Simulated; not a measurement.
## Run report: Si$_{32}$N, geometry relaxation (part 1 of 4)

- system: Si$_{32}$N (defect cell, 33 atoms in the cell)
- method: DFT PBEsol, scalar-relativistic, plane waves, PAW, spin-polarised

The structure derives from a Materials Project entry. It belongs to a series of runs on one base structure; here: N interstitial, charge +0, atoms relaxed at the host's cell.

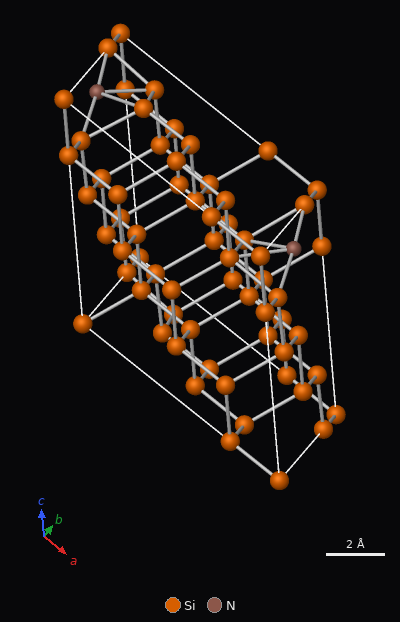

*The structure as given in the input (ball-and-stick view of the cell of the calculation, seen slightly off an axis). An atom can appear more than once, as a periodic image.*

Near neighbours in the periodic cell (some may lie outside the picture): Si has 1 N at 2.14 to 2.37 Å and 4 Si at 2.24 to 2.45 Å; Si has 4 Si at 2.24 to 2.45 Å; N has 6 Si at 2.14 to 2.37 Å.

Summary:

- outcome: converged
- electrons treated: 133
- free energy: −20265.1628 eV
- Fermi energy: 6.584 eV
- gap on the k-point mesh: none (metallic)
- net moment of the cell: 0.00 μB
- integrated absolute moment: 0.00 μB
- final volume: 641.77 Å³
- largest force (length of the vector) at the end: 0.023 eV/Å
- hardware: 4 threads of Oxide Virtual Turin-like (Zen 5), 32 GiB of memory available, shared host
- wall time: 19 min (CPU time 72 min)
- peak memory: 2.8 GiB

The electronic state found may not be the lowest one. Notes on the run: a screening estimate came out negative during mixing; some starting moments were not kept.

The input:
```yaml
crystal:
  lattice:
    - [5.4338341026, 5.4338341026, -5.4338341026]
    - [-5.4338341026, -5.4338341026, -5.4338341026]
    - [-5.4338341026, 5.4338341026, 5.4338341026]
  atoms:
    - { symbol: Si, position: [0.2602057996, 0.5007663541, -0.0061356146], spin: 0.143 }
    - { symbol: Si, position: [0.5, 0.25, 0.0] }
    - { symbol: Si, position: [0.75, 0.0, 0.0] }
    - { symbol: Si, position: [0.75, 0.5, 0.5] }
    - { symbol: Si, position: [0.0, 0.5, 0.25] }
    - { symbol: Si, position: [0.25, 0.25, 0.25] }
    - { symbol: Si, position: [0.5, 0.0, 0.25] }
    - { symbol: Si, position: [0.75, 0.75, 0.25] }
    - { symbol: Si, position: [0.0098370764, 0.7489751846, 0.0155977419], spin: 0.143 }
    - { symbol: Si, position: [0.5, 0.5, 0.75] }
    - { symbol: Si, position: [0.7454999494, 0.2478606937, 0.7421575739], spin: 0.143 }
    - { symbol: Si, position: [0.0, 0.25, 0.5] }
    - { symbol: Si, position: [0.25, 0.0, 0.5] }
    - { symbol: Si, position: [0.5, 0.75, 0.5] }
    - { symbol: Si, position: [0.0, 0.0, 0.75] }
    - { symbol: Si, position: [0.25, 0.75, 0.75] }
    - { symbol: Si, position: [0.2451275393, 0.7474363292, -0.0065767955], spin: 0.143 }
    - { symbol: Si, position: [0.5, 0.5, 0.0] }
    - { symbol: Si, position: [0.75, 0.25, 0.0] }
    - { symbol: Si, position: [0.75, 0.75, 0.5] }
    - { symbol: Si, position: [0.0, 0.75, 0.25] }
    - { symbol: Si, position: [0.25, 0.5, 0.25] }
    - { symbol: Si, position: [0.5, 0.25, 0.25] }
    - { symbol: Si, position: [0.75, 0.0, 0.25] }
    - { symbol: Si, position: [0.0, 0.0, 0.0] }
    - { symbol: Si, position: [0.5, 0.75, 0.75] }
    - { symbol: Si, position: [0.7493756606, 0.5016644915, 0.7486580054], spin: 0.143 }
    - { symbol: Si, position: [0.0, 0.5, 0.5] }
    - { symbol: Si, position: [0.25, 0.25, 0.5] }
    - { symbol: Si, position: [0.5, 0.0, 0.5] }
    - { symbol: Si, position: [-0.0085307118, 0.2447990294, 0.7373637232], spin: 0.143 }
    - { symbol: Si, position: [0.25, 0.0, 0.75] }
    - { symbol: "N", position: [0.0100428966, 0.5133134671, 0.8886360831], spin: 0.143 }
  host:
    lattice:
      - [0.0, 2.7169170513, 2.7169170513]
      - [2.7169170513, 0.0, 2.7169170513]
      - [2.7169170513, 2.7169170513, 0.0]
    atoms:
      - { symbol: Si, position: [0.25, 0.25, 0.25] }
      - { symbol: Si, position: [0.0, 0.0, 0.0] }
basis:
  ecutwfc: 420
  xc_grid: 2
kpoints:
  mp_grid: { grid: [3, 3, 3], shift: [0.0, 0.0, 0.0] }
hamiltonian:
  xc: pbesol
scf:
  occupations: { method: gaussian, width: 0.02 }
output:
  forces: true
  stress: false
  eigenvalues: true
  populations: true
  charged_corrections:
    defect_position: [0.0, 0.5, 0.875]
    epsilon: [[13.2922, 0.0, 0.0], [0.0, 13.2922, 0.0], [0.0, 0.0, 13.2922]]
  write_density: true
  write_potential: true
  elf: true
  volumetric_format: npy
magnetization:
  spin_polarized: true
relax:
  adjacent_minimum: "off"
  f_tol: 0.025
  max_steps: 45
```

Run as:
```bash
dft run input.yaml --threads 4 --pin off --max-ram 10240MiB --backend cpu --events-out ev --progress --plain --runs-dir out
```

Output:
```
Engine: dft, x86_64-unknown-linux-gnu
Pseudopotentials: kind: paw
Pseudopotential: Si, paw, valence charge 4, recommended cutoff 420 eV (normal), Si.paw
Pseudopotential: N, paw, valence charge 5, recommended cutoff 420 eV (normal), N.paw
Functional definition: PBEsol
  exchange = pbesol_x
  correlation = pbesol_c
Crystal: 33 atoms, lattice volume = 641.770 Å³
Basis set: ecut = 420 eV, 12527 PW (Γ), exchange–correlation on 128×128×128 points (8 copies of the dense FFT grid, shifted against one another)
Bands: 101, of which v1, the nominal top of the filled ones, is band 67 counted from 1 (66 counted from 0)
Symmetry: 1 space group operations
Space group: P1 (ITA 1), of the structure as read, at distance tolerance 8.6e-5 Å
Magnetic group: BNS 1.1 (UNI 1), of the structure as read, at distance tolerance 8.6e-5 Å
k-points: 14 of 27 (time reversal used)
Non-local potential: Si, projectors of the file, l = 0: 2, l = 1: 2, l = 2: 2
Non-local potential: N, projectors of the file, l = 0: 2, l = 1: 2, l = 2: 1
PAW form: soft (Blöchl's): semilocal exchange-correlation on the pseudo side does not see the compensation charge
PAW frozen core: Si, regenerated for the run's functional, and the local potential with it (the file was generated under x = pbe(κ = 0.804, μ = 0.2195149727645171), c = pbe(β = 0.06672455060314922))
PAW frozen core: N, regenerated for the run's functional, and the local potential with it (the file was generated under x = pbe(κ = 0.804, μ = 0.2195149727645171), c = pbe(β = 0.06672455060314922))
PAW one-centre angular grid: Si, 110 points (default); XC on 64 Gauss nodes
PAW one-centre angular grid: N, 110 points (default); XC on 64 Gauss nodes
Initial density: superposition of atomic densities (chi_scale 0.1, normalization cell, long waves kept (reshape's long-wave potential 0.35 eV rms))
Starting moments: Σ|m| = 1.001 μB on 7 of 33 sites
Initial wavefunctions: pseudopotential atomic-orbital guess
Functional: x = pbesol(κ = 0.804, μ = 0.12345679012345678), c = pbesol(β = 0.046)
SCF iter   1: F=—  HF=-20268.047288 eV  |F-HF|=—  |Δ(HF+E_count)|=         —  Δρ=2.77e-2 (↑2.77e-2 ↓2.68e-2)  dr2=3.08e1  dr2_m=1.62e-2  M=0.126 μB ∫|m|=0.244 μB  β_m=0.30  ethr=3.10e-3  ⟨swp⟩=6.7  Hψ=13852  notcnv=0  defer=197
preconditioner: auto → Kerker (q_TF=auto, 2.099 Å⁻¹)  [metal: Δε(μ)=0.021 eV  Ē_g=8.048 eV  σ=0.020 eV  W_gap=0.45  n_scr=86 (ndim 8)  ℏωp=16.9 eV  f_vac=0.000  D(μ)=5.20/eV (n_scr^D=18)]
spin=Collinear: Kerker preconditioning applied to the charge; magnetization (m = ρ↑ − ρ↓) channel mixes plain (no charge-response kernel on spin).
SCF iter   2: F=—  HF=-20264.991647 eV  |F-HF|=—  |Δ(HF+E_count)|=    3.06e0  Δρ=1.76e-2 (↑1.76e-2 ↓1.76e-2)  dr2=9.59e0  dr2_m=6.18e-3  M=0.386 μB ∫|m|=0.408 μB  β_m=0.30  ethr=3.10e-3  ⟨swp⟩=3.0  Hψ=5454  notcnv=0  defer=462
preconditioner: auto → Resta (q_TF=auto, 2.099 Å⁻¹)  ε∞=5.4  [insulator: Δε(μ)=0.019 eV  Ē_g=8.052 eV  σ=0.020 eV  W_gap=0.50  n_scr=86 (ndim 8)  ℏωp=16.9 eV  f_vac=0.000  D(μ)=9.22/eV (n_scr^D=42)  ε∞_Penn≈5.4]
spin=Collinear: Resta preconditioning applied to the charge; magnetization (m = ρ↑ − ρ↓) channel mixes plain (no charge-response kernel on spin).
SCF iter   3: F=—  HF=-20263.340025 eV  |F-HF|=—  |Δ(HF+E_count)|=    1.65e0  Δρ=9.85e-3 (↑9.85e-3 ↓9.82e-3)  dr2=3.20e0  dr2_m=3.54e-3  M=0.395 μB ∫|m|=0.412 μB  β_m=0.30  ethr=3.10e-3  ⟨swp⟩=1.4  Hψ=3118  notcnv=0  defer=672
SCF iter   4: F=—  HF=-20262.562859 eV  |F-HF|=—  |Δ(HF+E_count)|=   7.77e-1  Δρ=2.18e-3 (↑2.14e-3 ↓2.18e-3)  dr2=1.03e-1  dr2_m=2.00e-3  M=0.291 μB ∫|m|=0.318 μB  β_m=0.30  ethr=2.41e-3  ⟨swp⟩=3.2  Hψ=3736  notcnv=0  defer=691
SCF iter   5: F=—  HF=-20262.567318 eV  |F-HF|=—  |Δ(HF+E_count)|=   4.46e-3  Δρ=1.21e-3 (↑1.20e-3 ↓1.21e-3)  dr2=3.44e-2  dr2_m=1.11e-3  M=0.306 μB ∫|m|=0.327 μB  β_m=0.30  ethr=7.71e-5  ⟨swp⟩=2.6  Hψ=3923  notcnv=0  defer=774
SCF iter   6: F=—  HF=-20262.577390 eV  |F-HF|=—  |Δ(HF+E_count)|=   1.01e-2  Δρ=5.32e-4 (↑5.32e-4 ↓4.98e-4)  dr2=5.00e-3  dr2_m=6.41e-4  M=0.314 μB ∫|m|=0.333 μB  β_m=0.30  ethr=2.59e-5  ⟨swp⟩=2.0  Hψ=4108  notcnv=0  defer=774
SCF iter   7: F=—  HF=-20262.579122 eV  |F-HF|=—  |Δ(HF+E_count)|=   1.73e-3  Δρ=3.05e-4 (↑2.69e-4 ↓3.05e-4)  dr2=3.24e-4  dr2_m=3.96e-4  M=0.296 μB ∫|m|=0.317 μB  β_m=0.30  ethr=3.76e-6  ⟨swp⟩=2.1  Hψ=3365  notcnv=0  defer=774
SCF iter   8: F=—  HF=-20262.579549 eV  |F-HF|=—  |Δ(HF+E_count)|=   4.27e-4  Δρ=2.29e-4 (↑2.05e-4 ↓2.29e-4)  dr2=1.01e-4  dr2_m=2.41e-4  M=0.293 μB ∫|m|=0.313 μB  β_m=0.30  ethr=2.43e-7  ⟨swp⟩=2.4  Hψ=3640  notcnv=0  defer=774
Mixer restart at iter 8: flushing history
spin-set hold released at iteration 8 (site moments contracting): the magnetisation degrees of freedom join the quasi-Newton model from the next iteration; the mixer history was flushed
SCF iter   9: F=—  HF=-20262.579717 eV  |F-HF|=—  |Δ(HF+E_count)|=   1.68e-4  Δρ=1.77e-4 (↑1.61e-4 ↓1.77e-4)  dr2=4.92e-5  dr2_m=1.49e-4  M=0.289 μB ∫|m|=0.310 μB  β_m=0.65  ethr=7.61e-8  ⟨swp⟩=2.1  Hψ=3899  notcnv=0  defer=774
SCF iter  10: F=—  HF=-20262.579995 eV  |F-HF|=—  |Δ(HF+E_count)|=   2.78e-4  Δρ=3.62e-5 (↑3.32e-5 ↓3.62e-5)  dr2=1.30e-6  dr2_m=6.72e-6  M=0.278 μB ∫|m|=0.302 μB  β_m=0.82  ethr=1.17e-8  ⟨swp⟩=19.6  Hψ=30109  notcnv=0
SCF iter  11: F=—  HF=-20262.580005 eV  |F-HF|=—  |Δ(HF+E_count)|=   9.63e-6  Δρ=1.53e-5 (↑1.49e-5 ↓1.53e-5)  dr2=7.24e-7  dr2_m=1.28e-6  M=0.276 μB ∫|m|=0.299 μB  β_m=0.91  ethr=9.76e-10  ⟨swp⟩=11.3  Hψ=20296  notcnv=0
SCF iter  12: F=—  HF=-20262.580007 eV  |F-HF|=—  |Δ(HF+E_count)|=   1.85e-6  Δρ=7.54e-6 (↑7.54e-6 ↓4.60e-6)  dr2=2.15e-7  dr2_m=2.03e-7  M=0.274 μB ∫|m|=0.297 μB  β_m=0.96  ethr=5.44e-10  ⟨swp⟩=11.0  Hψ=19338  notcnv=0
SCF iter  13: F=—  HF=-20262.580007 eV  |F-HF|=—  |Δ(HF+E_count)|=   3.38e-7  Δρ=7.42e-6 (↑2.40e-6 ↓7.42e-6)  dr2=6.94e-7  dr2_m=7.90e-8  M=0.273 μB ∫|m|=0.296 μB  β_m=0.89  ethr=1.62e-10  ⟨swp⟩=9.2  Hψ=16363  notcnv=0
SCF iter  14: F=—  HF=-20262.580007 eV  |F-HF|=—  |Δ(HF+E_count)|=   1.00e-8  Δρ=4.54e-6 (↑4.54e-6 ↓1.56e-6)  dr2=1.52e-7  dr2_m=4.77e-8  M=0.272 μB ∫|m|=0.295 μB  β_m=0.95  ethr=1.62e-10  ⟨swp⟩=8.8  Hψ=14977  notcnv=0
SCF iter  15: F=-20262.580007 eV  HF=-20262.580007 eV  |F-HF|=3.26e-9  |Δ(HF+E_count)|=   6.56e-8  Δρ=2.14e-6 (↑2.14e-6 ↓1.28e-6)  dr2=1.62e-8  dr2_m=1.64e-8  M=0.272 μB ∫|m|=0.295 μB  ethr=1.14e-10  ⟨swp⟩=8.2  Hψ=14574  notcnv=0
SCF 1 converged in 15 iterations: F = -20262.580007 eV  dr2 = 1.62e-8
  greatest PAW one-centre occupation: 0.835 electrons in one spin orbital (limit 2), on the N atom at site 32 (counted from 0), in its partial waves of l = 0
relax step   1: F+E_penalty+E_count = -20262.58000707 eV  Δ(F+E_penalty+E_count) = +0.000e0 eV  max|allowed force component| = 1.841e0 eV/Å  Δτ_max = 0.0000 Å  (15 SCF iters, dr2 threshold 1.56e-5 eV, accepted)
Initial density: handed on by an earlier stage of this run
Starting moments: Σ|m| = 1.001 μB on 7 of 33 sites; this step starts from the density that it was given
Initial wavefunctions: those handed on with the density
iter 1 solved again at ethr=1.08e-4 eV; its pass at ethr=3.10e-3 eV (dr2=1.43e-1 eV) is discarded
SCF iter   1: F=—  HF=-20263.043820 eV  |F-HF|=—  |Δ(HF+E_count)|=         —  Δρ=2.55e-3 (↑2.33e-3 ↓2.55e-3)  dr2=1.47e-1  dr2_m=1.04e-3  M=0.172 μB ∫|m|=0.205 μB  β_m=0.30  ethr=1.08e-4  ⟨swp⟩=1.7  Hψ=9325  notcnv=0  defer=783
preconditioner: auto → Resta (q_TF=auto, 2.099 Å⁻¹)  ε∞=5.5  [insulator: Δε(μ)=0.027 eV  Ē_g=7.997 eV  σ=0.020 eV  W_gap=0.66  n_scr=86 (ndim 8)  ℏωp=16.9 eV  f_vac=0.000  D(μ)=8.20/eV (n_scr^D=42)  ε∞_Penn≈5.5]
spin=Collinear: Resta preconditioning applied to the charge; magnetization (m = ρ↑ − ρ↓) channel mixes plain (no charge-response kernel on spin).
SCF iter   2: F=—  HF=-20263.023202 eV  |F-HF|=—  |Δ(HF+E_count)|=   2.06e-2  Δρ=1.66e-3 (↑1.59e-3 ↓1.66e-3)  dr2=4.97e-2  dr2_m=7.50e-4  M=0.161 μB ∫|m|=0.192 μB  β_m=0.50  ethr=1.08e-4  ⟨swp⟩=2.0  Hψ=2216  notcnv=0  defer=783
SCF iter   3: F=—  HF=-20263.014705 eV  |F-HF|=—  |Δ(HF+E_count)|=   8.50e-3  Δρ=8.48e-4 (↑5.43e-4 ↓8.48e-4)  dr2=1.30e-2  dr2_m=3.44e-4  M=0.132 μB ∫|m|=0.158 μB  β_m=0.46  ethr=3.74e-5  ⟨swp⟩=2.8  Hψ=4150  notcnv=0  defer=783
SCF iter   4: F=—  HF=-20263.013189 eV  |F-HF|=—  |Δ(HF+E_count)|=   1.52e-3  Δρ=2.87e-4 (↑2.87e-4 ↓2.47e-4)  dr2=6.76e-4  dr2_m=2.28e-4  M=0.122 μB ∫|m|=0.143 μB  β_m=0.63  ethr=9.78e-6  ⟨swp⟩=2.0  Hψ=4333  notcnv=0  defer=783
SCF iter   5: F=—  HF=-20263.013387 eV  |F-HF|=—  |Δ(HF+E_count)|=   1.98e-4  Δρ=1.33e-4 (↑1.33e-4 ↓1.13e-4)  dr2=4.79e-5  dr2_m=8.28e-5  M=0.105 μB ∫|m|=0.122 μB  β_m=0.82  ethr=5.08e-7  ⟨swp⟩=2.0  Hψ=3958  notcnv=0  defer=783
iter 6 did not close the SCF: its close was put off for a magnetic moment that had not settled (scf_convergence_deferred on its scf_iter line)
SCF iter   6: F=-20263.013496 eV  HF=-20263.013487 eV  |F-HF|=9.28e-6  |Δ(HF+E_count)|=   9.95e-5  Δρ=6.30e-5 (↑5.58e-5 ↓6.30e-5)  dr2=4.63e-6  dr2_m=2.00e-5  M=0.092 μB ∫|m|=0.104 μB  β_m=0.91  ethr=3.60e-8  ⟨swp⟩=20.2  Hψ=30688  notcnv=0
iter 7 did not close the SCF: its close was put off for a magnetic moment that had not settled (scf_convergence_deferred on its scf_iter line)
SCF iter   7: F=-20263.013521 eV  HF=-20263.013520 eV  |F-HF|=1.04e-6  |Δ(HF+E_count)|=   3.37e-5  Δρ=2.82e-5 (↑2.75e-5 ↓2.82e-5)  dr2=2.53e-6  dr2_m=4.40e-6  M=0.079 μB ∫|m|=0.088 μB  β_m=0.95  ethr=3.48e-9  ⟨swp⟩=9.7  Hψ=21255  notcnv=0
iter 8 did not close the SCF: its close was put off for a magnetic moment that had not settled (scf_convergence_deferred on its scf_iter line)
SCF iter   8: F=-20263.013532 eV  HF=-20263.013531 eV  |F-HF|=7.97e-7  |Δ(HF+E_count)|=   1.06e-5  Δρ=1.58e-5 (↑1.51e-5 ↓1.58e-5)  dr2=5.30e-7  dr2_m=1.36e-6  M=0.069 μB ∫|m|=0.076 μB  β_m=0.98  ethr=1.90e-9  ⟨swp⟩=9.1  Hψ=20677  notcnv=0
iter 9 did not close the SCF: its close was put off for a magnetic moment that had not settled (scf_convergence_deferred on its scf_iter line)
SCF iter   9: F=-20263.013537 eV  HF=-20263.013537 eV  |F-HF|=1.43e-7  |Δ(HF+E_count)|=   5.55e-6  Δρ=8.67e-6 (↑7.69e-6 ↓8.67e-6)  dr2=2.46e-7  dr2_m=3.79e-7  M=0.059 μB ∫|m|=0.064 μB  β_m=0.99  ethr=3.99e-10  ⟨swp⟩=8.2  Hψ=20782  notcnv=0
SCF iter  10: F=-20263.013539 eV  HF=-20263.013539 eV  |F-HF|=6.10e-9  |Δ(HF+E_count)|=   2.23e-6  Δρ=4.30e-6 (↑4.30e-6 ↓3.73e-6)  dr2=8.60e-8  dr2_m=9.02e-8  M=0.050 μB ∫|m|=0.055 μB  ethr=1.85e-10  ⟨swp⟩=8.0  Hψ=19198  notcnv=0
SCF 2 converged in 10 iterations: F = -20263.013539 eV  dr2 = 8.60e-8
  greatest PAW one-centre occupation: 0.833 electrons in one spin orbital (limit 2), on the N atom at site 32 (counted from 0), in its partial waves of l = 0
relax step   2: F+E_penalty+E_count = -20263.01353874 eV  Δ(F+E_penalty+E_count) = -4.335e-1 eV  max|allowed force component| = 9.354e-1 eV/Å  Δτ_max = 0.1218 Å  (10 SCF iters, dr2 threshold 1.00e-4 eV, accepted)
[... from here on the SCF iterations and repeated set-up lines of each step are left out, up to the last step ...]
SCF 3 converged in 13 iterations: F = -20263.401536 eV  dr2 = 1.58e-6
relax step   3: F+E_penalty+E_count = -20263.40153623 eV  Δ(F+E_penalty+E_count) = -3.880e-1 eV  max|allowed force component| = 1.385e0 eV/Å  Δτ_max = 0.2000 Å  (13 SCF iters, dr2 threshold 5.47e-5 eV, accepted)
SCF 4 converged in 9 iterations: F = -20263.767741 eV  dr2 = 8.81e-10
relax step   4: F+E_penalty+E_count = -20263.76774144 eV  Δ(F+E_penalty+E_count) = -3.662e-1 eV  max|allowed force component| = 1.309e0 eV/Å  Δτ_max = 0.1721 Å  (9 SCF iters, accepted)
SCF 5 converged in 8 iterations: F = -20264.192980 eV  dr2 = 1.32e-8
relax step   5: F+E_penalty+E_count = -20264.19297984 eV  Δ(F+E_penalty+E_count) = -4.252e-1 eV  max|allowed force component| = 8.682e-1 eV/Å  Δτ_max = 0.1979 Å  (8 SCF iters, accepted)
SCF 6 converged in 19 iterations: F = -20264.580177 eV  dr2 = 7.58e-11
relax step   6: F+E_penalty+E_count = -20264.58017699 eV  Δ(F+E_penalty+E_count) = -3.872e-1 eV  max|allowed force component| = 4.788e-1 eV/Å  Δτ_max = 0.1962 Å  (19 SCF iters, accepted)
SCF 7 converged in 16 iterations: F = -20264.892727 eV  dr2 = 1.43e-11
relax step   7: F+E_penalty+E_count = -20264.89272654 eV  Δ(F+E_penalty+E_count) = -3.125e-1 eV  max|allowed force component| = 5.715e-1 eV/Å  Δτ_max = 0.2000 Å  (16 SCF iters, accepted)
SCF 8 converged in 16 iterations: F = -20265.061675 eV  dr2 = 7.20e-11
relax step   8: F+E_penalty+E_count = -20265.06167520 eV  Δ(F+E_penalty+E_count) = -1.689e-1 eV  max|allowed force component| = 6.788e-1 eV/Å  Δτ_max = 0.1940 Å  (16 SCF iters, accepted)
SCF 9 converged in 20 iterations: F = -20265.128978 eV  dr2 = 7.55e-13
relax step   9: F+E_penalty+E_count = -20265.12897839 eV  Δ(F+E_penalty+E_count) = -6.730e-2 eV  max|allowed force component| = 1.897e-1 eV/Å  Δτ_max = 0.1220 Å  (20 SCF iters, accepted)
SCF 10 converged in 19 iterations: F = -20265.140558 eV  dr2 = 3.17e-10
relax step  10: F+E_penalty+E_count = -20265.14055837 eV  Δ(F+E_penalty+E_count) = -1.158e-2 eV  max|allowed force component| = 1.561e-1 eV/Å  Δτ_max = 0.2000 Å  (19 SCF iters, accepted)
SCF 11 converged in 11 iterations: F = -20265.158694 eV  dr2 = 2.55e-10
relax step  11: F+E_penalty+E_count = -20265.15869375 eV  Δ(F+E_penalty+E_count) = -1.814e-2 eV  max|allowed force component| = 6.943e-2 eV/Å  Δτ_max = 0.0644 Å  (11 SCF iters, accepted)
SCF 12 converged in 11 iterations: F = -20265.162466 eV  dr2 = 1.60e-10
relax step  12: F+E_penalty+E_count = -20265.16246631 eV  Δ(F+E_penalty+E_count) = -3.773e-3 eV  max|allowed force component| = 5.692e-2 eV/Å  Δτ_max = 0.0580 Å  (11 SCF iters, accepted)
```
